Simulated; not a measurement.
## Two runs on Ir

System: Ir (P6₃/mmc, 2 atoms in the cell).
Method of run 1: DFT PBEsol, scalar-relativistic, plane waves, PAW, PAW set soft_1, no spin polarisation.

The structure derives from a Materials Project entry. Text and figures count atoms from 1; the logs count them from 0 in places.

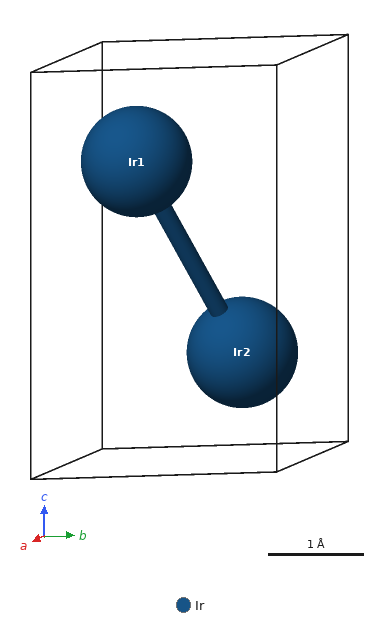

Fig. 1: The structure as given in the input (ball-and-stick view of the cell of the calculation, seen slightly off an axis; atoms are numbered from 1 in the order of the input). An atom can appear more than once, as a periodic image. Near neighbours in the periodic cell (some may lie outside the picture): Ir has 12 Ir at 2.65 to 2.66 Å.

Input, run 1:
```yaml
crystal:
  lattice:
    - [2.6633313082, 0.0, 0.0]
    - [-1.3316656541, 2.3065125716, 0.0]
    - [0.0, 0.0, 4.3180806037]
  atoms:
    - { symbol: Ir, position: [0.6666666667, 0.3333333333, 0.75] }
    - { symbol: Ir, position: [0.3333333333, 0.6666666667, 0.25] }
basis:
  ecutwfc: 420
kpoints:
  mp_grid: { grid: [21, 21, 12] }
hamiltonian:
  xc: pbesol
  pseudopotentials: { kind: paw, paw: { folder: soft_1 } }
scf:
  occupations: { method: gaussian, width: 0.15 }
  lower_state_search: "off"
output:
  forces: true
  stress: true
  eigenvalues: true
```

Command:
```bash
dft run input.yaml --threads 2 --pin off --max-ram 4096MiB --backend cpu --events-out ev --progress --plain --runs-dir out
```

Hardware: 2 threads of Arm Neoverse N1, 98 GiB of memory available, shared host.

Output, shortened to warnings, some set-up lines, iterations and results (run 1):
```
Warning: [file] the record states the generating functional pbe (its physics header spells it `PBE`), which answers neither for hamiltonian.xc's functional nor for the pbesol family's — results may be inconsistent (PPs are generated against a specific XC)
Basis set: ecut = 420 eV, 537 PW (Γ), exchange–correlation on 36×36×60 points (8 copies of the dense FFT grid, shifted against one another)
Symmetry: 24 space group operations
k-points: 336 of 5292
Initial density: superposition of atomic densities (chi_scale 0.1, normalization cell)
[...]
SCF iter   1: F=—  HF=-23600.798133 eV  |F-HF|=—  |Δ(HF+E_count)|=         —  Δρ=4.78e-2  dr2=5.14e-1  ethr=3.10e-3  ⟨swp⟩=4.7  Hψ=28084  notcnv=0
SCF iter   2: F=—  HF=-23600.664862 eV  |F-HF|=—  |Δ(HF+E_count)|=   1.33e-1  Δρ=2.75e-2  dr2=1.64e-1  ethr=1.51e-3  ⟨swp⟩=2.0  Hψ=10820  notcnv=0  defer=32
SCF iter   3: F=—  HF=-23600.605833 eV  |F-HF|=—  |Δ(HF+E_count)|=   5.90e-2  Δρ=1.62e-3  dr2=2.39e-4  ethr=4.84e-4  ⟨swp⟩=2.0  Hψ=11205  notcnv=0  defer=32
SCF iter   4: F=—  HF=-23600.606203 eV  |F-HF|=—  |Δ(HF+E_count)|=   3.70e-4  Δρ=1.91e-4  dr2=8.71e-6  ethr=7.02e-7  ⟨swp⟩=2.1  Hψ=11727  notcnv=0  defer=32
SCF iter   5: F=—  HF=-23600.606203 eV  |F-HF|=—  |Δ(HF+E_count)|=   6.29e-7  Δρ=3.24e-5  dr2=1.04e-7  ethr=2.56e-8  ⟨swp⟩=2.0  Hψ=10122  notcnv=0  defer=32
SCF iter   6: F=-23600.606203 eV  HF=-23600.606203 eV  |F-HF|=3.53e-9  |Δ(HF+E_count)|=   1.27e-8  Δρ=5.77e-6  dr2=5.01e-9  ethr=2.94e-10  ⟨swp⟩=5.2  Hψ=27195  notcnv=0
SCF 1 converged in 6 iterations: F = -23600.606203 eV  dr2 = 5.01e-9
SCF converged after 6 iterations
Free energy (F): -23600.606203 eV
Harris-Foulkes:  -23600.606203 eV  (|F-HF|=3.53e-9)
Internal energy: -23600.584576 eV  (E = F + TS)
E sigma→0 (E₀):  -23600.595390 eV
Entropy (-TS):   -0.021628 eV (-10.814 meV/atom)
Fermi energy:    27.939124 eV
--- Per-component energies (eV) ---
  E_band       = -108.389131
  E_kinetic    = 1086.904132
  E_local      = -2052.675137  (includes V_loc(G=0)·N_el)
  E_nonlocal   = 387.072526
  E_hartree    = 776.598612
  E_xc         = -460.895331
  E_vxc        = -516.494234  (∫ρ·V_xc dr)
  E_paw        = -18260.578014  (= ΣΔE_a)
  E_vpaw       = -566.395447  (= ΣTr[D̂ρ^β])
  E_aug_tail   = 0.000681  (compensation charges beyond the density's cutoff)
  E_ewald      = -5077.542740
  E_core_change = 0.530696  (= ΣΔE_core)
  E_smearing   = -0.021628  (= −TS)
  E_closure    = 0.000000  (closes the sum)
  Σ components = -23600.606203   (vs F -23600.606203, Δ=0.00e0)
--- Forces (eV/Å), atoms counted from 1 ---
  atom   1  Ir     0.00000000    -0.00000000     0.00000000
  atom   2  Ir     0.00000000     0.00000000     0.00000000
  max |Σ_I F_I| component: 0.00e0 eV/Å
--- Stress (GPa, compression-positive) ---
       27.375145       0.000000       0.000000
        0.000000      27.375145       0.000000
        0.000000       0.000000      28.589580
  P = ⅓ Tr σ = 27.7800 GPa (277.800 kbar)
```

The input of run 2 differs as follows (lines with − go, lines with + come):
```diff
-    - [2.6633313082, 0.0, 0.0]
-    - [-1.3316656541, 2.3065125716, 0.0]
-    - [0.0, 0.0, 4.3180806037]
+    - [2.544812118, 0.0, 0.0]
+    - [-1.272406059, 2.203871942, 0.0]
+    - [0.0, 0.0, 4.1259244814]
```

Predict how the results change.

With the same functional and potentials, run 2 lies 743.0 meV per atom higher. The pressure goes from 27.78 to 124.35 GPa. The volume per atom goes from 13.26 to 11.57 Å³. The number of SCF iterations is the same. The plane waves at Γ go from 537 to 451.

Output, shortened to warnings, some set-up lines, iterations and results (run 2):
```
Warning: [file] the record states the generating functional pbe (its physics header spells it `PBE`), which answers neither for hamiltonian.xc's functional nor for the pbesol family's — results may be inconsistent (PPs are generated against a specific XC)
Basis set: ecut = 420 eV, 451 PW (Γ), exchange–correlation on 36×36×60 points (8 copies of the dense FFT grid, shifted against one another)
Symmetry: 24 space group operations
k-points: 336 of 5292
Initial density: superposition of atomic densities (chi_scale 0.1, normalization cell)
[...]
SCF iter   1: F=—  HF=-23599.278294 eV  |F-HF|=—  |Δ(HF+E_count)|=         —  Δρ=4.84e-2  dr2=3.90e-1  ethr=3.10e-3  ⟨swp⟩=4.9  Hψ=29574  notcnv=0
SCF iter   2: F=—  HF=-23599.167399 eV  |F-HF|=—  |Δ(HF+E_count)|=   1.11e-1  Δρ=2.78e-2  dr2=1.24e-1  ethr=1.15e-3  ⟨swp⟩=1.9  Hψ=10753  notcnv=0  defer=44
SCF iter   3: F=—  HF=-23599.119881 eV  |F-HF|=—  |Δ(HF+E_count)|=   4.75e-2  Δρ=1.36e-3  dr2=1.39e-4  ethr=3.66e-4  ⟨swp⟩=2.0  Hψ=11198  notcnv=0  defer=44
SCF iter   4: F=—  HF=-23599.120182 eV  |F-HF|=—  |Δ(HF+E_count)|=   3.01e-4  Δρ=2.62e-4  dr2=1.34e-5  ethr=4.10e-7  ⟨swp⟩=2.1  Hψ=12106  notcnv=0  defer=44
SCF iter   5: F=—  HF=-23599.120176 eV  |F-HF|=—  |Δ(HF+E_count)|=   6.47e-6  Δρ=3.32e-5  dr2=9.45e-8  ethr=3.95e-8  ⟨swp⟩=2.3  Hψ=11302  notcnv=0  defer=44
SCF iter   6: F=-23599.120176 eV  HF=-23599.120176 eV  |F-HF|=1.98e-9  |Δ(HF+E_count)|=   3.76e-9  Δρ=4.43e-6  dr2=2.66e-9  ethr=2.78e-10  ⟨swp⟩=3.4  Hψ=28323  notcnv=0
SCF 1 converged in 6 iterations: F = -23599.120176 eV  dr2 = 2.66e-9
SCF converged after 6 iterations
Free energy (F): -23599.120176 eV
Harris-Foulkes:  -23599.120176 eV  (|F-HF|=1.98e-9)
Internal energy: -23599.103693 eV  (E = F + TS)
E sigma→0 (E₀):  -23599.111935 eV
Entropy (-TS):   -0.016483 eV (-8.241 meV/atom)
Fermi energy:    32.998485 eV
--- Per-component energies (eV) ---
  E_band       = 37.622440
  E_kinetic    = 1103.844731
  E_local      = -1737.266556  (includes V_loc(G=0)·N_el)
  E_nonlocal   = 390.347687
  E_hartree    = 686.761974
  E_xc         = -466.579111
  E_vxc        = -523.979914  (∫ρ·V_xc dr)
  E_paw        = -18262.725426  (= ΣΔE_a)
  E_vpaw       = -568.849374  (= ΣTr[D̂ρ^β])
  E_aug_tail   = 0.000762  (compensation charges beyond the density's cutoff)
  E_ewald      = -5314.018451
  E_core_change = 0.530696  (= ΣΔE_core)
  E_smearing   = -0.016483  (= −TS)
  E_closure    = -0.000000  (closes the sum)
  Σ components = -23599.120176   (vs F -23599.120176, Δ=0.00e0)
--- Forces (eV/Å), atoms counted from 1 ---
  atom   1  Ir     0.00000000    -0.00000000     0.00000000
  atom   2  Ir     0.00000000     0.00000000     0.00000000
  max |Σ_I F_I| component: 3.70e-17 eV/Å
--- Stress (GPa, compression-positive) ---
      123.033797       0.000000      -0.000000
        0.000000     123.033797      -0.000000
       -0.000000      -0.000000     126.995851
  P = ⅓ Tr σ = 124.3545 GPa (1243.545 kbar)
```

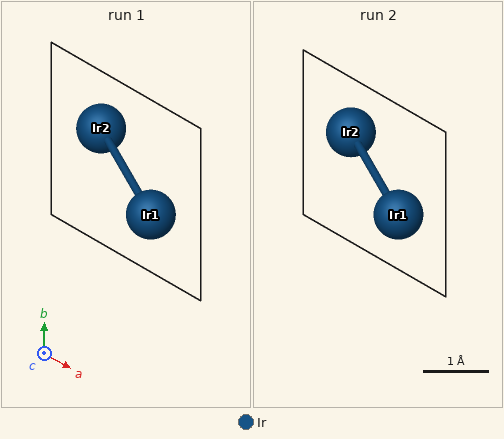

Fig. 2: The two input geometries at one scale (ball-and-stick view of the cell of the calculation, along the c axis). No atom moves by more than 0.005 Å relative to the cell. The volume changes by −12.8 %, with a = b 2.663 → 2.545 Å (−4.5 %), c 4.318 → 4.126 Å (−4.5 %). Among the contacts that change: Ir1–Ir1 2.663 → 2.545 Å, Ir1–Ir2 2.651 → 2.533 Å.

The two runs side by side:

```csv
quantity,run 1,run 2
outcome,converged,converged
free energy per atom (eV),−11800.3031,−11799.5601
"energy per atom, smearing taken to zero (eV)",−11800.2977,−11799.5560
gap on the mesh (eV),0.00,0.00
pressure (GPa),27.78,124.35
volume per atom (Å³),13.26,11.57
largest force (eV/Å),0.000,0.000
SCF iterations,6,6
irreducible k-points,336,336
plane waves at Γ,537,451
wall time (shared host),7 s,6.7 s
```

For both runs: Warnings: the PAW datasets were made with another functional. Spin–orbit coupling is left out, which matters for Ir. For run 1: The cell is under a pressure of 28 GPa at this level, so it is not at its equilibrium volume. For run 2: The cell is under a pressure of 124 GPa at this level, so it is not at its equilibrium volume.
